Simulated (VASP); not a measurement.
# Bands of CaF₂ along high-symmetry lines, by element

CaF₂ in the cubic space group Fm3̄m; a = 5.451 Å. Computed with PBE0 in VASP (a plane-wave cutoff of 460 eV and 5 × 5 × 5 k-points). The size of the dots shows how much of each state lies on each element, as shares of the weight projected on atoms.

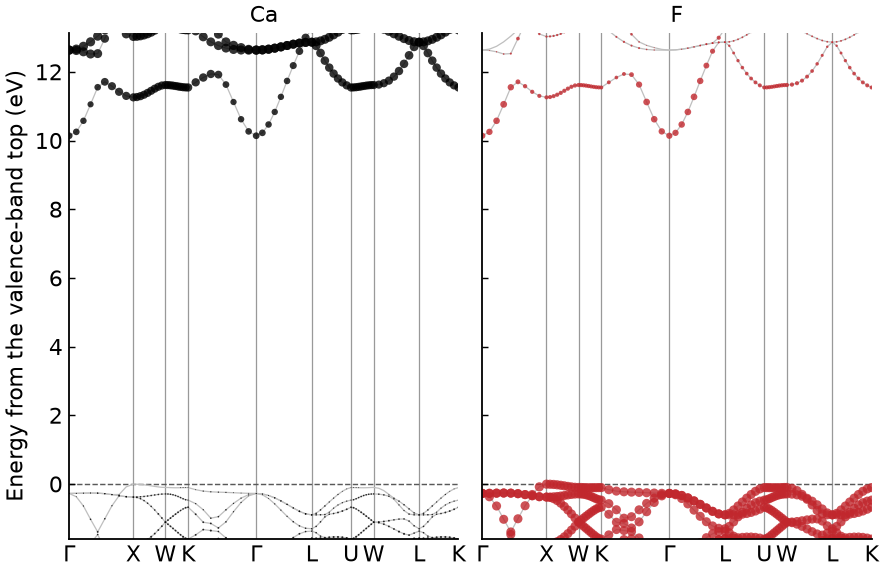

At the valence-band top, at X, nearly all of the weight lies on F. At the conduction-band bottom, at Γ, 54 % of the weight lies on Ca and 46 % on F. On the lines shown, the highest filled state is at X, the lowest empty one at Γ. The gap between them is 10.14 eV and indirect; the smallest vertical gap is 10.41 eV, at Γ.

The run (VASP, SCF and bands, PBE0, CaF2, 3 atoms, k-mesh 5×5×5, cutoff 460 eV) took 26 min on 4 MPI ranks of AMD EPYC 7R13 (Zen 3), shared host.
